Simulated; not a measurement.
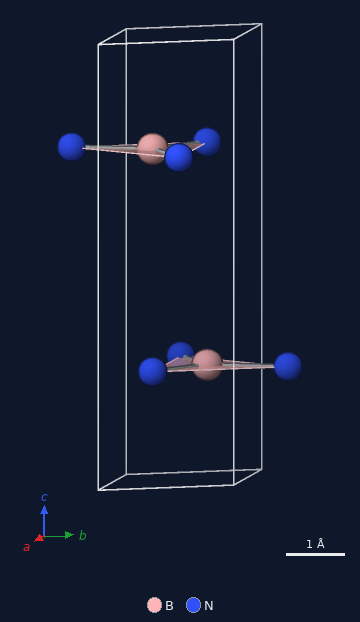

The structure as given in the input (polyhedral view of the cell of the calculation, seen slightly off an axis; polyhedra are completed across the faces of the cell). An atom can appear more than once, as a periodic image.

## Geometry relaxation of BN

BN (P6₃/mmc, 4 atoms in the cell), computed with DFT r2SCAN, scalar-relativistic, plane waves, PAW, no spin polarisation.

The structure derives from an entry of the Crystallography Open Database. It belongs to a series of runs on one base structure; here: volume 10.580 Å³/atom.

Input file
```yaml
crystal:
  lattice:
    - [2.4978462483, 0.0, 0.0]
    - [-1.2489231242, 2.1631983058, 0.0]
    - [0.0, 0.0, 7.832491512]
  atoms:
    - { symbol: B, position: [0.3333333333, 0.6666666667, 0.25] }
    - { symbol: B, position: [0.6666666667, 0.3333333333, 0.75] }
    - { symbol: "N", position: [0.3333333333, 0.6666666667, 0.75] }
    - { symbol: "N", position: [0.6666666667, 0.3333333333, 0.25] }
basis:
  ecutwfc: 500
  ecutrho_ratio: 4
kpoints:
  mp_grid: { grid: [10, 10, 4] }
hamiltonian:
  xc: r2scan
scf:
  occupations: { method: gaussian, width: 0.05 }
output:
  forces: true
  stress: true
  eigenvalues: true
relax:
  f_tol: 0.01
  max_steps: 40
  cell: { stress_tol: 0.1, fix: [volume] }
```

Launched with:
```bash
dft run input.yaml --threads 4 --pin off --max-ram 7168MiB --backend cpu --events-out ev --progress --plain --runs-dir out
```

The program's output
```
Engine: dft, aarch64-unknown-linux-gnu
Pseudopotentials: kind: paw
Pseudopotential: B, paw, valence charge 3, recommended cutoff 500 eV (meta_gga), B.paw
Pseudopotential: N, paw, valence charge 5, recommended cutoff 500 eV (meta_gga), N.paw
Functional definition: r2SCAN
  parameter k0 = 0.174
  parameter k1 = 0.065
  parameter a1 = 4.9479
  exchange = r2scan_x(k0 = k0, k1 = k1, a1 = a1)
  correlation = r2scan_c
Crystal: 4 atoms, lattice volume = 42.322 Å³
Basis set: ecut = 500 eV, 1067 PW (Γ), exchange–correlation on 80×80×240 points (64 copies of the dense FFT grid, shifted against one another)
Bands: 12, of which v1, the nominal top of the filled ones, is band 8 counted from 1 (7 counted from 0)
Symmetry: 24 space group operations
Space group: P63/mmc (ITA 194), of the structure as read, at distance tolerance 3.5e-5 Å
k-points: 42 of 400
Non-local potential: B, projectors of the file, l = 0: 2, l = 1: 2, l = 2: 1
Non-local potential: N, projectors of the file, l = 0: 2, l = 1: 2, l = 2: 1
PAW form: soft (Blöchl's): semilocal exchange-correlation on the pseudo side does not see the compensation charge
PAW frozen core: B, regenerated for the run's functional (the file was generated under x = pbe(κ = 0.804, μ = 0.2195149727645171), c = pbe(β = 0.06672455060314922))
PAW frozen core: N, regenerated for the run's functional (the file was generated under x = pbe(κ = 0.804, μ = 0.2195149727645171), c = pbe(β = 0.06672455060314922))
PAW one-centre angular grid: B, 302 points (default); XC on 160 Gauss nodes
PAW one-centre angular grid: N, 302 points (default); XC on 160 Gauss nodes
Initial density: superposition of atomic densities (neutral atoms: chi_scale 0, normalization atom), corrected by the library's trained network
Initial wavefunctions: pseudopotential atomic-orbital guess
Functional: x = r2scan, c = r2scan; τ floored in thin density (d = 2e-4 eV/Å³)
SCF iter   1: F=—  HF=-1088.090883 eV  |F-HF|=—  |Δ(HF+E_count)|=         —  Δρ=7.93e-3  dr2=1.70e-2  dr2_τ=6.98e-1  ethr=1.77e-3  ⟨swp⟩=6.6  Hψ=3213  notcnv=0
preconditioner: auto → none  [insulator: Δε(μ)=4.879 eV  Ē_g=16.539 eV  σ=0.050 eV  W_gap=1.00  n_scr=4 (ndim 8)  ℏωp=22.8 eV  f_vac=0.183  D(μ)=0.00/eV (n_scr^D=0)  ε∞_Penn≈2.9]
SCF iter   2: F=—  HF=-1088.225723 eV  |F-HF|=—  |Δ(HF+E_count)|=   1.35e-1  Δρ=4.95e-3  dr2=4.14e-3  dr2_τ=2.90e-4  ethr=1.06e-4  ⟨swp⟩=2.7  Hψ=1385  notcnv=0
SCF iter   3: F=—  HF=-1088.225771 eV  |F-HF|=—  |Δ(HF+E_count)|=   4.79e-5  Δρ=8.85e-4  dr2=2.79e-4  dr2_τ=1.21e-4  ethr=2.59e-5  ⟨swp⟩=3.0  Hψ=997  notcnv=0
SCF iter   4: F=—  HF=-1088.225725 eV  |F-HF|=—  |Δ(HF+E_count)|=   4.54e-5  Δρ=3.03e-4  dr2=3.08e-5  dr2_τ=2.13e-6  ethr=1.74e-6  ⟨swp⟩=2.0  Hψ=824  notcnv=0
SCF iter   5: F=—  HF=-1088.225717 eV  |F-HF|=—  |Δ(HF+E_count)|=   8.37e-6  Δρ=1.29e-4  dr2=4.76e-6  dr2_τ=4.24e-7  ethr=1.92e-7  ⟨swp⟩=2.0  Hψ=828  notcnv=0
SCF iter   6: F=—  HF=-1088.225718 eV  |F-HF|=—  |Δ(HF+E_count)|=   7.44e-7  Δρ=5.30e-5  dr2=8.34e-7  dr2_τ=1.48e-8  ethr=2.98e-8  ⟨swp⟩=2.2  Hψ=770  notcnv=0
SCF iter   7: F=-1088.225718 eV  HF=-1088.225718 eV  |F-HF|=7.55e-9  |Δ(HF+E_count)|=   3.26e-9  Δρ=1.09e-5  dr2=3.32e-8  dr2_τ=6.53e-10  ethr=6.25e-10  ⟨swp⟩=3.2  Hψ=2185  notcnv=0
SCF 1 converged in 7 iterations: F = -1088.225718 eV  dr2 = 3.32e-8
  greatest PAW one-centre occupation: 0.806 electrons in one spin orbital (limit 2), on the N atom at site 3 (counted from 0), in its partial waves of l = 0
relax step   1: F+E_penalty+E_count = -1088.22571750 eV  Δ(F+E_penalty+E_count) = +0.000e0 eV  max|allowed force component| = 1.013e-15 eV/Å  Δτ_max = 0.0000 Å  P = +0.399 GPa  Ω = 42.322 Å³  fix = [volume]  reactions: volume +0.399 GPa  (7 SCF iters, dr2 threshold 1.00e-7 eV, accepted)
Initial density: handed on by an earlier stage of this run
Initial wavefunctions: those handed on with the density
iter 1 solved again at ethr=5.08e-7 eV; its pass at ethr=3.10e-3 eV (dr2=8.12e-5 eV) is discarded
SCF iter   1: F=—  HF=-1088.226655 eV  |F-HF|=—  |Δ(HF+E_count)|=         —  Δρ=6.38e-4  dr2=1.21e-4  dr2_τ=1.02e-4  ethr=5.08e-7  ⟨swp⟩=2.0  Hψ=3804  notcnv=0
preconditioner: auto → none  [insulator: Δε(μ)=4.873 eV  Ē_g=16.520 eV  σ=0.050 eV  W_gap=1.00  n_scr=4 (ndim 8)  ℏωp=22.8 eV  f_vac=0.176  D(μ)=0.00/eV (n_scr^D=0)  ε∞_Penn≈2.9]
SCF iter   2: F=—  HF=-1088.226731 eV  |F-HF|=—  |Δ(HF+E_count)|=   7.57e-5  Δρ=2.52e-4  dr2=1.35e-5  dr2_τ=3.28e-6  ethr=5.08e-7  ⟨swp⟩=2.0  Hψ=831  notcnv=0
SCF iter   3: F=—  HF=-1088.226731 eV  |F-HF|=—  |Δ(HF+E_count)|=   6.38e-7  Δρ=1.06e-4  dr2=2.02e-6  dr2_τ=2.29e-7  ethr=8.45e-8  ⟨swp⟩=2.7  Hψ=882  notcnv=0
SCF iter   4: F=-1088.226732 eV  HF=-1088.226732 eV  |F-HF|=3.33e-8  |Δ(HF+E_count)|=   9.99e-7  Δρ=1.31e-5  dr2=4.35e-8  dr2_τ=6.54e-9  ethr=2.50e-9  ⟨swp⟩=6.4  Hψ=2607  notcnv=0
SCF 2 converged in 4 iterations: F = -1088.226732 eV  dr2 = 4.35e-8
  greatest PAW one-centre occupation: 0.805 electrons in one spin orbital (limit 2), on the N atom at site 3 (counted from 0), in its partial waves of l = 0
relax step   2: F+E_penalty+E_count = -1088.22673222 eV  Δ(F+E_penalty+E_count) = -1.015e-3 eV  max|allowed force component| = 5.759e-16 eV/Å  Δτ_max = 0.0000 Å  P = -0.441 GPa  Ω = 42.322 Å³  energy of the carried Pulay correction = -8.314e-7 eV  fix = [volume]  reactions: volume -0.441 GPa  (4 SCF iters, dr2 threshold 4.00e-7 eV, accepted)
iter 1 solved again at ethr=2.09e-7 eV; its pass at ethr=3.10e-3 eV (dr2=3.34e-5 eV) is discarded
SCF iter   1: F=—  HF=-1088.226884 eV  |F-HF|=—  |Δ(HF+E_count)|=         —  Δρ=4.15e-4  dr2=4.99e-5  dr2_τ=4.29e-5  ethr=2.09e-7  ⟨swp⟩=2.1  Hψ=3779  notcnv=0
preconditioner: auto → none  [insulator: Δε(μ)=4.880 eV  Ē_g=16.506 eV  σ=0.050 eV  W_gap=1.00  n_scr=4 (ndim 8)  ℏωp=22.8 eV  f_vac=0.174  D(μ)=0.00/eV (n_scr^D=0)  ε∞_Penn≈2.9]
SCF iter   2: F=—  HF=-1088.226918 eV  |F-HF|=—  |Δ(HF+E_count)|=   3.37e-5  Δρ=1.67e-4  dr2=5.80e-6  dr2_τ=1.37e-6  ethr=2.09e-7  ⟨swp⟩=2.0  Hψ=831  notcnv=0
SCF iter   3: F=—  HF=-1088.226918 eV  |F-HF|=—  |Δ(HF+E_count)|=   5.66e-7  Δρ=7.09e-5  dr2=8.96e-7  dr2_τ=1.01e-7  ethr=3.63e-8  ⟨swp⟩=2.7  Hψ=882  notcnv=0
SCF iter   4: F=-1088.226919 eV  HF=-1088.226919 eV  |F-HF|=1.46e-8  |Δ(HF+E_count)|=   5.12e-7  Δρ=8.47e-6  dr2=1.82e-8  dr2_τ=2.84e-9  ethr=2.50e-9  ⟨swp⟩=5.6  Hψ=2515  notcnv=0
SCF 3 converged in 4 iterations: F = -1088.226919 eV  dr2 = 1.82e-8
relax step   3: F+E_penalty+E_count = -1088.22691894 eV  Δ(F+E_penalty+E_count) = -1.867e-4 eV  max|allowed force component| = 4.233e-16 eV/Å  Δτ_max = 0.0000 Å  P = -0.980 GPa  Ω = 42.322 Å³  energy of the carried Pulay correction = -1.367e-6 eV  fix = [volume]  reactions: volume -0.980 GPa  (4 SCF iters, dr2 threshold 4.00e-7 eV, accepted)
Initial wavefunctions: pseudopotential atomic-orbital guess (no wavefunctions were taken with the density)
iter 1 solved again at ethr=3.40e-9 eV; its pass at ethr=3.10e-3 eV (dr2=5.45e-7 eV) is discarded
SCF iter   1: F=—  HF=-1088.226921 eV  |F-HF|=—  |Δ(HF+E_count)|=         —  Δρ=1.02e-5  dr2=1.90e-8  dr2_τ=1.09e-8  ethr=3.40e-9  ⟨swp⟩=4.4  Hψ=4981  notcnv=0
preconditioner: auto → none  [insulator: Δε(μ)=4.884 eV  Ē_g=16.509 eV  σ=0.050 eV  W_gap=1.00  n_scr=4 (ndim 8)  ℏωp=22.8 eV  f_vac=0.175  D(μ)=0.00/eV (n_scr^D=0)  ε∞_Penn≈2.9]
SCF iter   2: F=—  HF=-1088.226921 eV  |F-HF|=—  |Δ(HF+E_count)|=   4.72e-8  Δρ=5.25e-6  dr2=3.69e-9  dr2_τ=1.14e-9  ethr=1.18e-10  ⟨swp⟩=2.0  Hψ=776  notcnv=0
SCF iter   3: F=—  HF=-1088.226921 eV  |F-HF|=—  |Δ(HF+E_count)|=   1.06e-8  Δρ=1.93e-6  dr2=8.50e-10  dr2_τ=2.28e-10  ethr=2.31e-11  ⟨swp⟩=2.0  Hψ=840  notcnv=0
SCF iter   4: F=-1088.226921 eV  HF=-1088.226921 eV  |F-HF|=1.09e-11  |Δ(HF+E_count)|=  9.65e-10  Δρ=2.04e-7  dr2=1.05e-11  dr2_τ=5.43e-13  ethr=1.00e-12  ⟨swp⟩=3.5  Hψ=2278  notcnv=0
SCF 4 converged in 4 iterations: F = -1088.226921 eV  dr2 = 1.05e-11
relax step   4: F+E_penalty+E_count = -1088.22692103 eV  Δ(F+E_penalty+E_count) = -2.085e-6 eV  max|allowed force component| = 6.338e-16 eV/Å  Δτ_max = 0.0000 Å  P = -0.980 GPa  Ω = 42.322 Å³  fix = [volume]  reactions: volume -0.980 GPa  stress off target by 6.39e-3 GPa on what of the cell is left free  SCF on the basis re-selected at this cell (its energy is not comparable with the rows above)  (4 SCF iters)
```

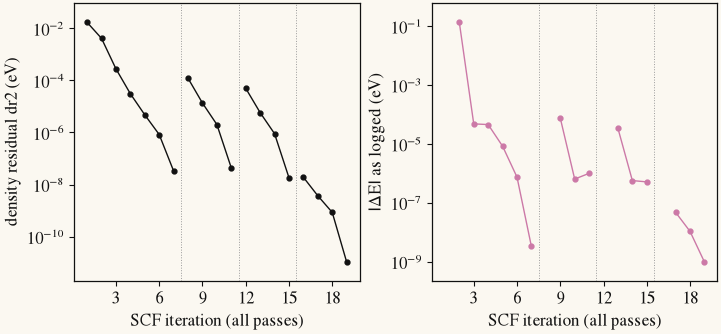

Convergence of the self-consistent field: density residual dr2 and size of the energy change against the SCF iteration. The dotted lines part the SCF passes of the relaxation: geometry steps, rejected trials and re-solves on a re-selected basis. The passes take 7, 4, 4 and 4 iterations.

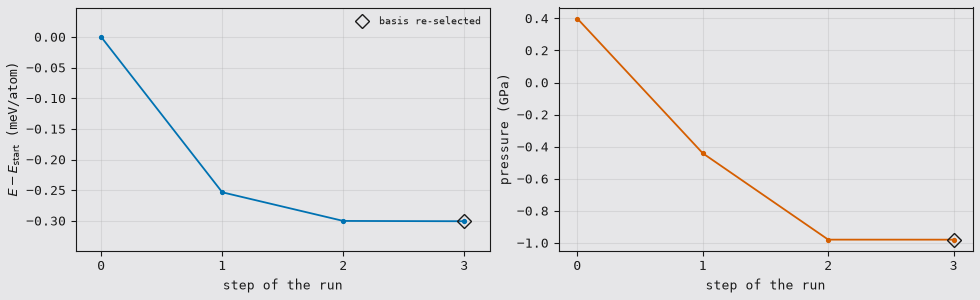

Progress of the relaxation, step by step (the first geometry is step 0 here and step 1 in the log). Over 2 geometry steps the energy falls by 0.3 meV per atom. All forces vanish by symmetry, so only the cell relaxes. Pressure: 0.40 GPa at the start and −0.98 GPa at the end. No atom moves by more than 0.005 Å relative to the cell. The space group stays P6_3/mmc (No. 194). A last SCF at the same geometry on a re-selected plane-wave basis shifts the energy by next to nothing (0.0 meV per atom). (Atoms are counted from 1 in the order of the input.)

```
basis re-selected at this cell: Δ(F+E_penalty+E_count) = -2.085e-6 eV, ΔP = -0.000 GPa vs the last step (what re-selecting the basis moved, of the pressure what is left beyond the Pulay correction that the steps carried, after the strain that the cell walked since its last selection, with what the two solves' SCF thresholds leave and, on support functions, any second-order correction that the steps lacked; it is no measure of the basis error at this ecutwfc). This SCF's stress stands 6.39e-3 GPa from its target on what of the cell is left free (relax.cell.stress_tol is 1.00e-1 GPa) and its largest allowed force component is 6.34e-16 eV/Å (relax.f_tol is 1.00e-2 eV/Å): within both
SCF converged after 4 iterations
Free energy (F): -1088.226921 eV
Harris-Foulkes:  -1088.226921 eV  (|F-HF|=1.09e-11)
Internal energy: -1088.226921 eV  (E = F + TS)
E sigma→0 (E₀):  -1088.226921 eV
Fermi energy:    5.284105 eV
--- Per-component energies (eV) ---
  E_band       = -72.897366
  E_kinetic    = 366.772630
  E_local      = -872.472855  (includes V_loc(G=0)·N_el)
  E_nonlocal   = 114.057260
  E_hartree    = 301.697844
  E_xc         = -181.758055
  E_vxc        = -252.233509  (∫ρ·V_xc dr)
  E_paw        = -419.635320  (= ΣΔE_a)
  E_vpaw       = -47.000840  (= ΣTr[D̂ρ^β])
  E_aug_tail   = 0.000040  (compensation charges beyond the density's cutoff)
  E_vtau       = 14.584188  (kinetic-family band-sum trace: ∫τ·v_τ [+ j·A + Jᵃ·Aᵃ] dr)
  E_ewald      = -396.792452
  E_core_change = -0.096013  (= ΣΔE_core)
  E_smearing   = -0.000000  (= −TS)
  E_closure    = -0.000000  (closes the sum)
  Σ components = -1088.226921   (vs F -1088.226921, Δ=0.00e0)
--- Forces (eV/Å), atoms counted from 1 ---
  atom   1  B      0.00000000    -0.00000000     0.00000000
  atom   2  B     -0.00000000     0.00000000     0.00000000
  atom   3  N      0.00000000    -0.00000000     0.00000000
  atom   4  N     -0.00000000     0.00000000     0.00000000
  max |Σ_I F_I| component: 1.30e-16 eV/Å
--- Stress (GPa, compression-positive) ---
       -0.976618       0.000000       0.000000
        0.000000      -0.976618       0.000000
        0.000000       0.000000      -0.986196
  P = ⅓ Tr σ = -0.9798 GPa (-9.798 kbar)
--- Band table (eV; the first three rows and the last of 42) ---
  k-point 0: bands = ["-15.7846", "-15.7096", "-2.9296", "-1.9988", "1.5651", "1.5651", "1.5716", "1.5716", "7.7255", "11.8282", "14.5294", "15.3396"]
  k-point 1: bands = ["-15.7738", "-15.7208", "-2.8087", "-2.1537", "1.5660", "1.5660", "1.5707", "1.5707", "8.1735", "10.8840", "15.1891", "15.3442"]
  k-point 2: bands = ["-15.7475", "-15.7475", "-2.4978", "-2.4978", "1.5683", "1.5683", "1.5683", "1.5683", "9.3590", "9.3590", "15.3555", "15.3555"]
  k-point 41: bands = ["-12.0948", "-12.0948", "-5.3442", "-5.3442", "-4.1911", "-4.1911", "2.7355", "2.7355", "8.3982", "8.3982", "15.5743", "15.5743"]
--- Relaxed structure (3 steps of the walk, 3 accepted, 1 SCFs on fresh bases) ---
  F+E_penalty+E_count = -1088.22692103 eV   max|allowed force component| = 6.338e-16 eV/Å   (the final SCF, on the basis selected at the relaxed cell)
  cell:  # Å, volume = 42.3216 Å³
    - [2.5033153219309012, 2.8930772266342606e-11, 0.0]
    - [-1.2516576609905052, 2.1679346624605156, 0.0]
    - [0.0, 0.0, 7.798305103922808]
  atoms:
    - { symbol: B, position: [0.3333333333333332, 0.6666666666666665, 0.24999999999999994] }
    - { symbol: B, position: [0.6666666666666666, 0.3333333333333333, 0.7499999999999999] }
    - { symbol: N, position: [0.3333333333333332, 0.6666666666666665, 0.7499999999999999] }
    - { symbol: N, position: [0.6666666666666666, 0.3333333333333333, 0.24999999999999994] }
```

Trajectory as extended XYZ (Å, eV, eV/Å), 4 frames, from step=1 to step=4
```
4
Lattice="2.4978 0.0000 0.0000 -1.2489 2.1632 0.0000 0.0000 0.0000 7.8325" Properties=species:S:1:pos:R:3:forces:R:3 step=1 energy=-1088.22572 pressure_GPa=0.40
B     0.0000    1.4421    1.9581    0.0000   0.0000   0.0000
B     1.2489    0.7211    5.8744    0.0000   0.0000   0.0000
N     0.0000    1.4421    5.8744    0.0000   0.0000   0.0000
N     1.2489    0.7211    1.9581    0.0000   0.0000   0.0000
4
Lattice="2.5012 0.0000 0.0000 -1.2506 2.1661 0.0000 0.0000 0.0000 7.8117" Properties=species:S:1:pos:R:3:forces:R:3 step=2 energy=-1088.22673 pressure_GPa=-0.44
B     0.0000    1.4441    1.9529    0.0000   0.0000   0.0000
B     1.2506    0.7220    5.8588    0.0000   0.0000   0.0000
N     0.0000    1.4441    5.8588    0.0000   0.0000   0.0000
N     1.2506    0.7220    1.9529    0.0000   0.0000   0.0000
4
Lattice="2.5033 0.0000 0.0000 -1.2517 2.1679 0.0000 0.0000 0.0000 7.7983" Properties=species:S:1:pos:R:3:forces:R:3 step=3 energy=-1088.22692 pressure_GPa=-0.98
B     0.0000    1.4453    1.9496    0.0000   0.0000   0.0000
B     1.2517    0.7226    5.8487    0.0000   0.0000   0.0000
N     0.0000    1.4453    5.8487    0.0000   0.0000   0.0000
N     1.2517    0.7226    1.9496    0.0000   0.0000   0.0000
4
Lattice="2.5033 0.0000 0.0000 -1.2517 2.1679 0.0000 0.0000 0.0000 7.7983" Properties=species:S:1:pos:R:3:forces:R:3 step=4 energy=-1088.22692 pressure_GPa=-0.98
B     0.0000    1.4453    1.9496    0.0000   0.0000   0.0000
B     1.2517    0.7226    5.8487    0.0000   0.0000   0.0000
N     0.0000    1.4453    5.8487    0.0000   0.0000   0.0000
N     1.2517    0.7226    1.9496    0.0000   0.0000   0.0000
```

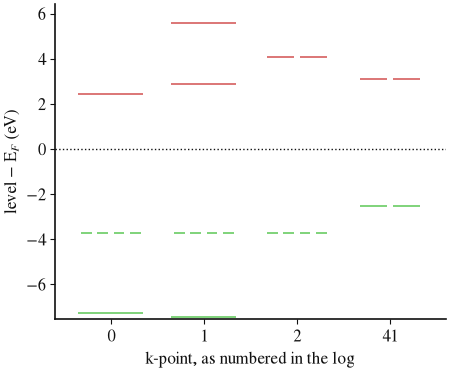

Kohn–Sham levels near the Fermi level (dotted) at the few k-points that the log prints; levels within 0.02 eV of each other stand side by side. Among these points the highest filled and lowest empty levels are 4.99 eV apart; the gap on the full mesh, 4.88 eV, has an edge at a point that isn't printed.

Results in brief

```tsv
quantity	value
outcome	converged
space group (tolerance 0.01 Å)	P6₃/mmc (194)
electrons treated	16
free energy	−1088.2269 eV
Fermi energy	5.284 eV
gap on the k-point mesh	4.88 eV
pressure	−0.98 GPa
final volume	42.32 Å³
largest force (length of the vector) at the end	under 0.001 eV/Å
final cell	a = 2.503 Å, b = 2.503 Å, c = 7.798 Å, α = 90.00°, β = 90.00°, γ = 120.00°
hardware	4 threads of Arm Neoverse V1, 24 GiB of memory available, shared host
wall time	3.9 s (CPU time 14 s)
peak memory	0.43 GiB
```
